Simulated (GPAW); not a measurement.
# SnSeS: absorption of a single sheet

A sheet of SnSeS, a = 3.827 Å in the plane. Its cell was built from a single layer of SnSe₂, with the Se of the upper face replaced by S. The run used RPBE in GPAW, in the random-phase approximation with local fields, on a mesh of 18 × 18 × 1 k-points, with Lorentzian lines of 0.20 eV full width, widened afterwards by a Gaussian of 0.32 eV to dampen the ripples of the k-mesh. The curve is for a free sheet in a vacuum, with light falling on it at a right angle.

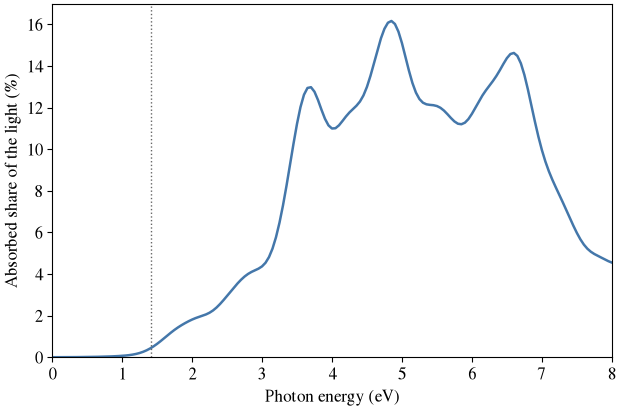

The dotted line marks the smallest vertical gap on the mesh, 1.41 eV. In the range drawn absorption is strongest at 4.9 eV, where the sheet takes up 16.2 % of the light. The first maximum lies at 3.7 eV with 13.0 %. At 2 eV it absorbs 1.8 %.

Weak waves in the curves can still stem from the k-mesh. The attraction between electron and hole, which binds excitons especially strongly in sheets, is left out. The smallest gap of all, 1.05 eV on the mesh, is indirect; the weak absorption that sets in there needs phonons and is missing here. RPBE as a rule gives too small a gap, which the missing attraction, strong in sheets, offsets in part. Spin–orbit coupling, sizeable for Sn, isn't included. Whether the sheet is stable in this form isn't tested.

Values given without a source come from calculations.

Measured cost of this study's runs, whether or not they are used above (GPAW, RPBE, SnSeS, 3 atoms, cutoff 500 eV), all on 1 thread of Intel Xeon Platinum 8375C at 2.90GHz (Ice Lake), shared host:

| run | k-mesh | local-field cutoff | wall time |
| --- | --- | --- | --- |
| SCF | 7×7×1 | – | 17 s |
| states at fixed density | 18×18×1 | – | 4.4 min |
| dielectric function | 18×18×1 | 50 eV | 50 s |

Each time is that of one step. Some steps read the files of earlier runs, which need not all be listed here.
